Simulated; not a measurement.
**Charge state +3 of V_N (site 2) in Si3N4 (P6_3/m)**

Aim: the structure, spin and electronic states of V_N (site 2) in Si3N4 (P6_3/m) with charge +3. The model is a cell of 126 host atoms with 1 N taken out.

Main program and level: unnamed code; plane-wave PAW DFT, PBEsol; relaxation and single points of a defect supercell at fixed charge in a uniform background.

## Step 1: The structure

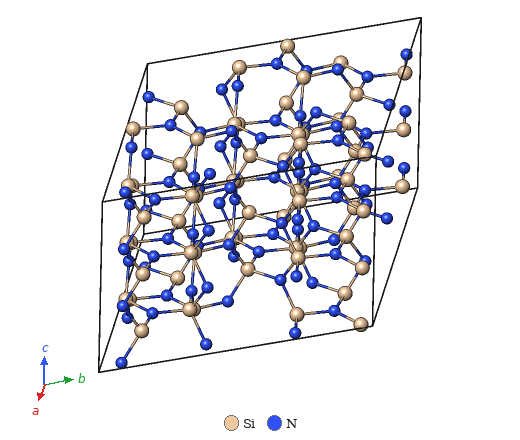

The cell as given, slightly off an axis (silicon light orange, nitrogen blue). Some periodic images of atoms are drawn too.

The cell holds 125 atoms: 54 Si and 71 N. Cell: a = 13.206 Å, b = 13.206 Å, c = 8.731 Å, α = 90.0°, β = 90.0°, γ = 120.0°. It derives from Si3N4 (space group P6_3/m). Nearest the centre at fractional (0.333, 0.333, 0.583): Si52 at 1.73 Å, Si56 at 1.73 Å, Si44 at 1.73 Å, N75 at 2.78 Å, N66 at 2.78 Å, N82 at 2.78 Å, N78 at 2.85 Å, N120 at 2.85 Å. The cell carries charge +3.

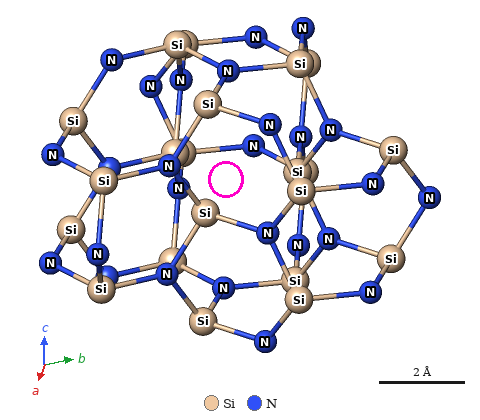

The atoms within 5 Å of the centre. A ring marks the centre wherever it is empty.

The host's dielectric constants go in as inputs: (4.29, 4.29, 4.37) for the electrons alone, (8.29, 8.29, 8.25) with the ions, from a response run on this crystal (DFPT, PBEsol) at that run's own cell.

The cell's shortest repeat is 8.7 Å.

The run is spin-polarised, with the moment locked to 2 μB.

## Step 2: Relaxation, PBEsol

Each atom starts 0.05 Å or so off its site in a random direction: a symmetric start keeps its symmetry, and would miss off-centre moves and Jahn–Teller distortions. Forces are taken at one point at (¼, ¼, ¼). The cell holds 3 electrons fewer than the neutral one, with a uniform background that keeps it neutral on the whole. The moment is locked at 2 μB to get this spin state; other moments, where tried, are runs of their own.

qp3_M2.relax/input.yaml reads:

```yaml
crystal:
  lattice:
    - [11.43668588, 6.60297367, 0.0]
    - [-11.43668588, 6.60297367, 0.0]
    - [0.0, 0.0, 2.91025578]
  atoms:
    - { symbol: Si, position: [0.01950046, 0.80655545, 0.75] }
    - { symbol: Si, position: [0.3528338, 0.47322211, 0.75] }
    - { symbol: Si, position: [0.68616713, 0.13988878, 0.75] }
    - { symbol: Si, position: [0.21294502, 0.01950046, 0.25] }
    - { symbol: Si, position: [0.54627835, 0.68616713, 0.25] }
    - { symbol: Si, position: [0.87961168, 0.3528338, 0.25] }
    - { symbol: Si, position: [0.13988878, 0.45372165, 0.25] }
    - { symbol: Si, position: [0.47322211, 0.12038832, 0.25] }
    - { symbol: Si, position: [0.80655545, 0.78705498, 0.25] }
    - { symbol: Si, position: [0.19344455, 0.21294502, 0.75] }
    - { symbol: Si, position: [0.52677789, 0.87961168, 0.75] }
    - { symbol: Si, position: [0.86011122, 0.54627835, 0.75] }
    - { symbol: Si, position: [0.12038832, 0.6471662, 0.75] }
    - { symbol: Si, position: [0.45372165, 0.31383287, 0.75] }
    - { symbol: Si, position: [0.78705498, 0.98049954, 0.75] }
    - { symbol: Si, position: [0.31383287, 0.86011122, 0.25] }
    - { symbol: Si, position: [0.6471662, 0.52677789, 0.25] }
    - { symbol: Si, position: [0.98049954, 0.19344455, 0.25] }
    - { symbol: "N", position: [0.0, 0.66666667, 0.75] }
    - { symbol: "N", position: [0.33333333, 0.33333333, 0.75] }
    - { symbol: "N", position: [0.66666667, 0.0, 0.75] }
    - { symbol: "N", position: [0.0, 0.33333333, 0.25] }
    - { symbol: "N", position: [0.33333333, 0.0, 0.25] }
    - { symbol: "N", position: [0.66666667, 0.66666667, 0.25] }
    - { symbol: "N", position: [0.21345843, 0.45653274, 0.75] }
    - { symbol: "N", position: [0.54679176, 0.12319941, 0.75] }
    - { symbol: "N", position: [0.8801251, 0.78986608, 0.75] }
    - { symbol: "N", position: [0.09025902, 0.8801251, 0.25] }
    - { symbol: "N", position: [0.42359235, 0.54679176, 0.25] }
    - { symbol: "N", position: [0.75692569, 0.21345843, 0.25] }
    - { symbol: "N", position: [0.12319941, 0.57640765, 0.25] }
    - { symbol: "N", position: [0.45653274, 0.24307431, 0.25] }
    - { symbol: "N", position: [0.78986608, 0.90974098, 0.25] }
    - { symbol: "N", position: [0.21013392, 0.09025902, 0.75] }
    - { symbol: "N", position: [0.54346726, 0.75692569, 0.75] }
    - { symbol: "N", position: [0.87680059, 0.42359235, 0.75] }
    - { symbol: "N", position: [0.1198749, 0.21013392, 0.25] }
    - { symbol: "N", position: [0.45320824, 0.87680059, 0.25] }
    - { symbol: "N", position: [0.78654157, 0.54346726, 0.25] }
    - { symbol: "N", position: [0.24307431, 0.78654157, 0.75] }
    - { symbol: "N", position: [0.57640765, 0.45320824, 0.75] }
    - { symbol: "N", position: [0.90974098, 0.1198749, 0.75] }
  supercell: [1, 1, 3]
  defects: [{ vacancy: 61 }]
total_charge: 3
basis:
  ecutwfc: 420
  xc_grid: 2
hamiltonian:
  xc: pbesol
  pseudopotentials: { kind: paw, paw: { folder: soft_1 }, xc_functional: pbe }
kpoints:
  mp_grid: { grid: [1, 1, 1], shift: [0.25, 0.25, 0.25] }
magnetization:
  spin_polarized: true
  initial_magnetization: 2
  spin_locking: { lock_magnetization: hard }
scf:
  occupations: { method: fixed }
  max_iter: 100
output:
  forces: true
  charged_corrections: { epsilon: [4.29, 4.29, 4.37], static_epsilon: [8.29, 8.29, 8.25] }
relax:
  f_tol: 0.02
  max_steps: 80
  random_displacement: { amplitude: 0.05, seed: 9981 }
checkpoint:
  write: "../qp3_M2.relax.run"
  compress: false
  write_wavefunctions: true
  write_every: 100000
```

On the command line:

```console
$ dft run input.yaml --threads 8 --pin off --max-ram 22609MiB --backend cpu --events-out ev --progress --plain --runs-dir out
```

Numbers of over 12 decimals in the logs are rounded to 6 here.

What it wrote:

```text
[... repeated set-up lines and file paths are left out, and long positions are rounded to six places ...]
Engine: dft, aarch64-unknown-linux-gnu
Pseudopotentials: kind: paw
Pseudopotential: Si, paw, valence charge 4, recommended cutoff 420 eV (normal), soft_1/Si.paw
Pseudopotential: N, paw, valence charge 5, recommended cutoff 420 eV (normal), soft_1/N.paw
Functional definition: PBEsol
  exchange = pbesol_x
  correlation = pbesol_c
Crystal: 125 atoms, lattice volume = 1318.628 Å³
Basis set: ecut = 420 eV, 25805 PW (Γ), exchange–correlation on 180×180×120 points (8 copies of the dense FFT grid, shifted against one another)
Bands: 410, of which v1, the nominal top of the filled ones, is band 284 counted from 1 (283 counted from 0)
Symmetry: 1 space group operations
k-points: 1
Non-local potential: Si, projectors of the file, l = 0: 2, l = 1: 2, l = 2: 1
Non-local potential: N, projectors of the file, l = 0: 2, l = 1: 2, l = 2: 1
PAW form: soft (Blöchl's): semilocal exchange-correlation on the pseudo side does not see the compensation charge
PAW frozen core: Si, regenerated for the run's functional, and the local potential with it (the file was generated under x = pbe(κ = 0.804, μ = 0.219515), c = pbe(β = 0.066725))
PAW frozen core: N, regenerated for the run's functional, and the local potential with it (the file was generated under x = pbe(κ = 0.804, μ = 0.219515), c = pbe(β = 0.066725))
PAW one-centre angular grid: Si, 110 points (default); XC on 64 Gauss nodes
PAW one-centre angular grid: N, 110 points (default); XC on 64 Gauss nodes
Initial density: superposition of atomic densities (chi_scale 0.1, normalization cell, long waves kept (reshape's long-wave potential 0.19 eV rms))
Starting moments: Σ|m| = 2 μB on 125 of 125 sites
Initial wavefunctions: pseudopotential atomic-orbital guess
Functional: x = pbesol(κ = 0.804, μ = 0.123457), c = pbesol(β = 0.046)
SCF iter   1: F=—  HF=-60703.067264 eV  |F-HF|=—  |Δ(HF+E_count)|=         —  Δρ=7.62e-2 (↑7.62e-2 ↓7.59e-2)  dr2=3.27e2  dr2_m=1.33e-1  M=2.000 μB ∫|m|=2.014 μB  β_m=0.30  ethr=3.10e-3  ⟨swp⟩=6.0  Hψ=3252  notcnv=0  defer=246
preconditioner: auto → Resta (q_TF=auto, 2.371 Å⁻¹)  ε∞=3.5  [insulator: Δε(μ)=0.027 eV  Ē_g=15.275 eV  n_scr=282 (ndim 8)  ℏωp=24.4 eV  f_vac=0.009  ε∞_Penn≈3.5]
spin=Collinear: Resta preconditioning applied to the charge; magnetization (m = ρ↑ − ρ↓) channel mixes plain (no charge-response kernel on spin).
SCF iter   2: F=—  HF=-60624.679625 eV  |F-HF|=—  |Δ(HF+E_count)|=    7.84e1  Δρ=3.84e-2 (↑3.84e-2 ↓3.78e-2)  dr2=7.88e1  dr2_m=1.05e-1  M=2.000 μB ∫|m|=2.038 μB  β_m=0.43  ethr=3.10e-3  ⟨swp⟩=3.0  Hψ=1417  notcnv=0  defer=248
SCF iter   3: F=—  HF=-60603.400037 eV  |F-HF|=—  |Δ(HF+E_count)|=    2.13e1  Δρ=1.87e-2 (↑1.47e-2 ↓1.87e-2)  dr2=1.23e1  dr2_m=3.08e-1  M=2.000 μB ∫|m|=2.202 μB  β_m=0.52  ethr=3.10e-3  ⟨swp⟩=3.0  Hψ=1153  notcnv=0  defer=248
SCF iter   4: F=—  HF=-60602.307519 eV  |F-HF|=—  |Δ(HF+E_count)|=    1.09e0  Δρ=1.13e-2 (↑7.96e-3 ↓1.13e-2)  dr2=5.55e0  dr2_m=1.24e-1  M=2.000 μB ∫|m|=2.169 μB  β_m=0.53  ethr=2.16e-3  ⟨swp⟩=2.0  Hψ=909  notcnv=0  defer=248
SCF iter   5: F=—  HF=-60601.644804 eV  |F-HF|=—  |Δ(HF+E_count)|=   6.63e-1  Δρ=5.03e-3 (↑1.92e-3 ↓5.03e-3)  dr2=1.02e0  dr2_m=5.86e-2  M=2.000 μB ∫|m|=2.160 μB  β_m=0.59  ethr=9.77e-4  ⟨swp⟩=3.0  Hψ=1044  notcnv=0  defer=248
SCF iter   6: F=—  HF=-60601.609841 eV  |F-HF|=—  |Δ(HF+E_count)|=   3.50e-2  Δρ=3.93e-3 (↑1.39e-3 ↓3.93e-3)  dr2=5.59e-1  dr2_m=3.06e-2  M=2.000 μB ∫|m|=2.153 μB  β_m=0.48  ethr=1.80e-4  ⟨swp⟩=2.5  Hψ=1023  notcnv=0  defer=248
SCF iter   7: F=—  HF=-60601.594267 eV  |F-HF|=—  |Δ(HF+E_count)|=   1.56e-2  Δρ=2.29e-3 (↑6.88e-4 ↓2.29e-3)  dr2=1.77e-1  dr2_m=1.42e-2  M=2.000 μB ∫|m|=2.144 μB  β_m=0.49  ethr=9.84e-5  ⟨swp⟩=3.0  Hψ=1066  notcnv=0  defer=248
SCF iter   8: F=—  HF=-60601.595968 eV  |F-HF|=—  |Δ(HF+E_count)|=   1.70e-3  Δρ=1.01e-3 (↑4.12e-4 ↓1.01e-3)  dr2=4.07e-2  dr2_m=2.54e-3  M=2.000 μB ∫|m|=2.146 μB  β_m=0.52  ethr=3.11e-5  ⟨swp⟩=2.0  Hψ=717  notcnv=0  defer=248
SCF iter   9: F=—  HF=-60601.602416 eV  |F-HF|=—  |Δ(HF+E_count)|=   6.45e-3  Δρ=7.53e-4 (↑2.60e-4 ↓7.53e-4)  dr2=2.38e-2  dr2_m=1.31e-3  M=2.000 μB ∫|m|=2.150 μB  β_m=0.45  ethr=7.17e-6  ⟨swp⟩=2.0  Hψ=1011  notcnv=0  defer=248
SCF iter  10: F=—  HF=-60601.604838 eV  |F-HF|=—  |Δ(HF+E_count)|=   2.42e-3  Δρ=9.08e-4 (↑1.46e-4 ↓9.08e-4)  dr2=3.67e-2  dr2_m=2.35e-3  M=2.000 μB ∫|m|=2.153 μB  β_m=0.40  ethr=4.19e-6  ⟨swp⟩=2.0  Hψ=854  notcnv=0  defer=246
SCF iter  11: F=—  HF=-60601.605142 eV  |F-HF|=—  |Δ(HF+E_count)|=   3.04e-4  Δρ=5.02e-4 (↑8.18e-5 ↓5.02e-4)  dr2=8.59e-3  dr2_m=7.26e-4  M=2.000 μB ∫|m|=2.156 μB  β_m=0.47  ethr=4.19e-6  ⟨swp⟩=1.0  Hψ=577  notcnv=0  defer=245
SCF iter  12: F=—  HF=-60601.605091 eV  |F-HF|=—  |Δ(HF+E_count)|=   5.04e-5  Δρ=1.55e-4 (↑6.05e-5 ↓1.55e-4)  dr2=8.78e-4  dr2_m=5.32e-5  M=2.000 μB ∫|m|=2.155 μB  β_m=0.47  ethr=1.51e-6  ⟨swp⟩=1.0  Hψ=697  notcnv=0  defer=245
SCF iter  13: F=—  HF=-60601.605379 eV  |F-HF|=—  |Δ(HF+E_count)|=   2.87e-4  Δρ=7.83e-5 (↑3.01e-5 ↓7.83e-5)  dr2=2.30e-4  dr2_m=1.34e-5  M=2.000 μB ∫|m|=2.156 μB  β_m=0.46  ethr=1.55e-7  ⟨swp⟩=2.0  Hψ=692  notcnv=0  defer=245
SCF iter  14: F=—  HF=-60601.605516 eV  |F-HF|=—  |Δ(HF+E_count)|=   1.37e-4  Δρ=3.62e-5 (↑1.74e-5 ↓3.62e-5)  dr2=5.37e-5  dr2_m=3.18e-6  M=2.000 μB ∫|m|=2.156 μB  β_m=0.44  ethr=4.04e-8  ⟨swp⟩=2.0  Hψ=875  notcnv=0  defer=245
SCF iter  15: F=—  HF=-60601.605549 eV  |F-HF|=—  |Δ(HF+E_count)|=   3.27e-5  Δρ=2.10e-5 (↑1.05e-5 ↓2.10e-5)  dr2=1.48e-5  dr2_m=1.30e-6  M=2.000 μB ∫|m|=2.156 μB  β_m=0.49  ethr=9.46e-9  ⟨swp⟩=2.0  Hψ=957  notcnv=0  defer=245
SCF iter  16: F=—  HF=-60601.605558 eV  |F-HF|=—  |Δ(HF+E_count)|=   9.38e-6  Δρ=1.39e-5 (↑4.30e-6 ↓1.39e-5)  dr2=4.27e-6  dr2_m=6.02e-7  M=2.000 μB ∫|m|=2.156 μB  β_m=0.46  ethr=1.76e-9  ⟨swp⟩=3.0  Hψ=1858  notcnv=0
SCF iter  17: F=-60601.605559 eV  HF=-60601.605559 eV  |F-HF|=1.12e-8  |Δ(HF+E_count)|=   7.40e-7  Δρ=2.24e-6 (↑2.24e-6 ↓2.11e-6)  dr2=1.68e-7  dr2_m=1.15e-8  M=2.000 μB ∫|m|=2.156 μB  ethr=7.52e-10  ⟨swp⟩=3.0  Hψ=1592  notcnv=0
SCF 1 converged in 17 iterations: F = -60601.605559 eV  dr2 = 1.68e-7
  greatest PAW one-centre occupation: 0.796 electrons in one spin orbital (limit 2), on the N atom at site 20 (counted from 0), in its partial waves of l = 0
relax step   1: F+E_penalty+E_count = -60601.60555884 eV  Δ(F+E_penalty+E_count) = +0.000e0 eV  max|allowed force component| = 3.437e0 eV/Å  Δτ_max = 0.0000 Å  (17 SCF iters, dr2 threshold 1.00e-5 eV, accepted)
[...]
relax step   4: F+E_penalty+E_count = -60606.37020038 eV  Δ(F+E_penalty+E_count) = -1.344e-2 eV  max|allowed force component| = 6.432e-2 eV/Å  Δτ_max = 0.0247 Å  (10 SCF iters, dr2 threshold 2.36e-6 eV, accepted)
relax step   5: F+E_penalty+E_count = -60606.37280130 eV  Δ(F+E_penalty+E_count) = -2.601e-3 eV  max|allowed force component| = 5.509e-2 eV/Å  Δτ_max = 0.0202 Å  (11 SCF iters, accepted)
relax step   6: F+E_penalty+E_count = -60606.37362880 eV  Δ(F+E_penalty+E_count) = -8.275e-4 eV  max|allowed force component| = 3.199e-2 eV/Å  Δτ_max = 0.0118 Å  (11 SCF iters, accepted)
relax step   7: F+E_penalty+E_count = -60606.37406674 eV  Δ(F+E_penalty+E_count) = -4.379e-4 eV  max|allowed force component| = 2.090e-2 eV/Å  Δτ_max = 0.0039 Å  (10 SCF iters, accepted)
SCF iter   1: F=—  HF=-60606.374703 eV  |F-HF|=—  |Δ(HF+E_count)|=         —  Δρ=4.41e-5 (↑4.06e-5 ↓4.41e-5)  dr2=7.66e-5  dr2_m=6.33e-7  M=2.000 μB ∫|m|=2.157 μB  β_m=0.30  ethr=1.02e-7  ⟨swp⟩=4.0  Hψ=1564  notcnv=0  defer=248
SCF iter   2: F=—  HF=-60606.374210 eV  |F-HF|=—  |Δ(HF+E_count)|=   4.92e-4  Δρ=2.68e-5 (↑2.62e-5 ↓2.68e-5)  dr2=3.01e-5  dr2_m=1.87e-7  M=2.000 μB ∫|m|=2.157 μB  β_m=0.49  ethr=1.35e-8  ⟨swp⟩=1.0  Hψ=836  notcnv=0  defer=242
SCF iter   3: F=—  HF=-60606.374204 eV  |F-HF|=—  |Δ(HF+E_count)|=   6.73e-6  Δρ=2.53e-5 (↑9.82e-6 ↓2.53e-5)  dr2=3.00e-5  dr2_m=1.37e-6  M=2.000 μB ∫|m|=2.157 μB  β_m=0.44  ethr=5.30e-9  ⟨swp⟩=2.0  Hψ=918  notcnv=0  defer=242
SCF iter   4: F=—  HF=-60606.374202 eV  |F-HF|=—  |Δ(HF+E_count)|=   2.00e-6  Δρ=1.34e-5 (↑5.38e-6 ↓1.34e-5)  dr2=8.67e-6  dr2_m=4.07e-7  M=2.000 μB ∫|m|=2.157 μB  β_m=0.43  ethr=5.29e-9  ⟨swp⟩=1.5  Hψ=584  notcnv=0  defer=242
SCF iter   5: F=—  HF=-60606.374201 eV  |F-HF|=—  |Δ(HF+E_count)|=   3.96e-7  Δρ=7.96e-6 (↑2.98e-6 ↓7.96e-6)  dr2=3.19e-6  dr2_m=1.30e-7  M=2.000 μB ∫|m|=2.157 μB  β_m=0.36  ethr=1.53e-9  ⟨swp⟩=2.0  Hψ=810  notcnv=0  defer=242
SCF iter   6: F=—  HF=-60606.374201 eV  |F-HF|=—  |Δ(HF+E_count)|=   2.17e-7  Δρ=2.10e-6 (↑1.52e-6 ↓2.10e-6)  dr2=2.17e-7  dr2_m=5.16e-9  M=2.000 μB ∫|m|=2.157 μB  β_m=0.56  ethr=5.61e-10  ⟨swp⟩=1.0  Hψ=578  notcnv=0  defer=242
SCF iter   7: F=—  HF=-60606.374201 eV  |F-HF|=—  |Δ(HF+E_count)|=   1.03e-8  Δρ=1.77e-6 (↑7.14e-7 ↓1.77e-6)  dr2=1.42e-7  dr2_m=6.17e-9  M=2.000 μB ∫|m|=2.157 μB  β_m=0.47  ethr=1.76e-11  ⟨swp⟩=3.0  Hψ=1963  notcnv=0
SCF iter   8: F=-60606.374201 eV  HF=-60606.374201 eV  |F-HF|=5.12e-9  |Δ(HF+E_count)|=   6.74e-9  Δρ=5.13e-7 (↑3.40e-7 ↓5.13e-7)  dr2=1.14e-8  dr2_m=4.86e-10  M=2.000 μB ∫|m|=2.157 μB  ethr=1.76e-11  ⟨swp⟩=3.0  Hψ=1806  notcnv=0
SCF 8 converged in 8 iterations: F = -60606.374201 eV  dr2 = 1.14e-8
relax step   8: F+E_penalty+E_count = -60606.37420108 eV  Δ(F+E_penalty+E_count) = -1.343e-4 eV  max|allowed force component| = 2.773e-3 eV/Å  Δτ_max = 0.0008 Å  (8 SCF iters, accepted)
NSCF: frozen V_eff on 1 k-points
the band table was solved once a step of the walk had ended and its energy, with any forces and stress, was formed, with the checks that follow a solve (4416 applications of the Hamiltonian). They found nothing against the state; [...]
SCF converged after 8 iterations
Stability checked in part: among states of this total moment the steps that led to this state did not find it unstable. No probe was made; neither looks for a lower state of another moment (fixed_total_moment; see scf.lower_state_search)
Magnetization: 2.0000 μB (285.0000 up, 283.0000 down)
Absolute magnetization: 2.1594 μB (∫|ρ↑−ρ↓|, with the PAW one-centre terms)
Spin contamination: 0.0010 ħ² per cell (⟨S²⟩ above its minimum at these occupations)
Per-site moments (μB) at R_I (Å): [(-0.000344491, 0.716954), (-0.000173822, 0.714937), (-0.000349319, 0.716765), [... 122 left out ...]
Free energy (F): -60606.374201 eV
Harris-Foulkes:  -60606.374201 eV  (|F-HF|=5.12e-9)
Internal energy: -60606.374201 eV  (E = F + TS)
E sigma→0 (E₀):  -60606.374201 eV
Fermi energy:    7.731606 (↑ 7.730066, ↓ 7.731606) eV
--- Per-component energies (eV) ---
  E_band       = 417.713706
  E_kinetic    = 11748.754043
  E_local      = -18154.175372  (includes V_loc(G=0)·N_el)
  E_nonlocal   = 3628.503471
  E_hartree    = 6386.038573
  E_xc         = -7276.069303
  E_vxc        = -8006.086563  (∫ρ·V_xc dr)
  E_paw        = -35665.807327  (= ΣΔE_a)
  E_vpaw       = -1571.422229  (= ΣTr[D̂ρ^β])
  E_aug_tail   = 0.063444  (compensation charges beyond the density's cutoff)
  E_ewald      = -21277.381023
  E_core_change = 3.699294  (= ΣΔE_core)
  E_smearing   = -0.000000  (= −TS)
  E_closure    = -0.000000  (closes the sum)
  E_deformation_potential = 48.584829  (in the stress; not in F)
  Σ components = -60606.374201   (vs F -60606.374201, Δ=0.00e0)
--- Forces (eV/Å), atoms counted from 1 ---
  atom   1  Si     0.00072515    -0.00039391    -0.00007843
  atom   2  Si     0.00099390    -0.00131308     0.00016526
  [... 41 atoms left out ...]
  atom  44  Si     0.00020593    -0.00089839    -0.00052218
  [... 7 atoms left out ...]
  atom  52  Si    -0.00033986     0.00058653     0.00033708
  [... 3 atoms left out ...]
  atom  56  Si    -0.00262507    -0.00015999     0.00061129
  [... 9 atoms left out ...]
  atom  66  N      0.00048683    -0.00044652    -0.00007463
  [... 6 atoms left out ...]
  atom  73  N      0.00125867     0.00010577    -0.00057730
  [... 1 atom left out ...]
  atom  75  N      0.00008801    -0.00058313    -0.00009632
  [... 2 atoms left out ...]
  atom  78  N     -0.00117826    -0.00009202     0.00037083
  [... 3 atoms left out ...]
  atom  82  N     -0.00019913     0.00186368     0.00009288
  [... 32 atoms left out ...]
  atom 115  N      0.00108495     0.00017672     0.00042360
  [... 4 atoms left out ...]
  atom 120  N     -0.00098022    -0.00000665    -0.00049458
  [... 5 atoms left out ...]
  max |Σ_I F_I| component: 2.15e-5 eV/Å
--- Charged-cell corrections in eV (Makov–Payne, q = +3.000 e, ε = [8.290, 8.290, 8.250]) ---
  F (periodic)     = -60606.374201  (uncorrected; the corrections below are reported, never added to it)
  E_corr1          = +1.964605  (monopole, q²α_M/2ε̄L, of the cell on which ε is isotropic)
  F Makov-Payne    = -60604.409596  (F + E_corr1; no measured alignment; for a localised charge, not one spread in a band: unchecked)
  no potential alignment in this run, which stands beside a crystal: run the host's input off dft write-host-input, and read the two finished runs by dft place-levels (neither reads a slab, a wire or a sheet, whose cell leaves a vacuum)
--- Band table (eV) ---
  k-point 0 ↑: bands = ["-9.8866", "-9.7259", "-9.7070", "-9.2557", [... 402 left out ...] "17.0419", "17.0587", "17.0962", "17.1031"]
  k-point 0 ↓: bands = ["-9.8626", "-9.7033", "-9.6800", "-9.2309", [... 402 left out ...] "17.0535", "17.0721", "17.1076", "17.1146"]
--- Relaxed structure (8 steps of the walk, 8 accepted, 0 SCFs on fresh bases) ---
  F+E_penalty+E_count = -60606.37420108 eV   max|allowed force component| = 2.773e-3 eV/Å
  atoms:
    - { symbol: Si, position: [0.018838, 0.806636, 0.250819] }
    - { symbol: Si, position: [0.351531, 0.472640, 0.249967] }
    [... 41 atoms left out ...]
    - { symbol: Si, position: [0.352554, 0.471757, 0.583804] }
    [... 7 atoms left out ...]
    - { symbol: Si, position: [0.194816, 0.214875, 0.583730] }
    [... 3 atoms left out ...]
    - { symbol: Si, position: [0.451831, 0.313243, 0.583703] }
    [... 9 atoms left out ...]
    - { symbol: N, position: [0.213392, 0.453578, 0.583793] }
    [... 6 atoms left out ...]
    - { symbol: N, position: [0.452876, 0.242804, 0.417677] }
    [... 1 atom left out ...]
    - { symbol: N, position: [0.212328, 0.093404, 0.583711] }
    [... 2 atoms left out ...]
    - { symbol: N, position: [0.122938, 0.213558, 0.417791] }
    [... 3 atoms left out ...]
    - { symbol: N, position: [0.572807, 0.452419, 0.583734] }
    [... 32 atoms left out ...]
    - { symbol: N, position: [0.452925, 0.242837, 0.749745] }
    [... 4 atoms left out ...]
    - { symbol: N, position: [0.122964, 0.213590, 0.749692] }
    [... 5 atoms left out ...]
```

Elapsed: 5.7 min, on 8 threads of Arm Neoverse V2, shared host; peak memory 5.5 GiB.

(Continued in part 2 of 3.)

[Logs are printed without paths, hosts, clocks, repeated set-up lines and the standing remarks that a program may print on its own settings, such as how far it seeks lower states.]

[Hosts, paths, dates, database ids (printed as entryN), source tags and the programs' standing remarks are cut or masked in the printed files.]

[A defect's name tells the site on which it was built; relaxed atoms can leave that site.]

[For some hosts the program warned that the k-mesh of the response run may be too coarse for force constants and the static dielectric constant; such warnings are not shown here.]
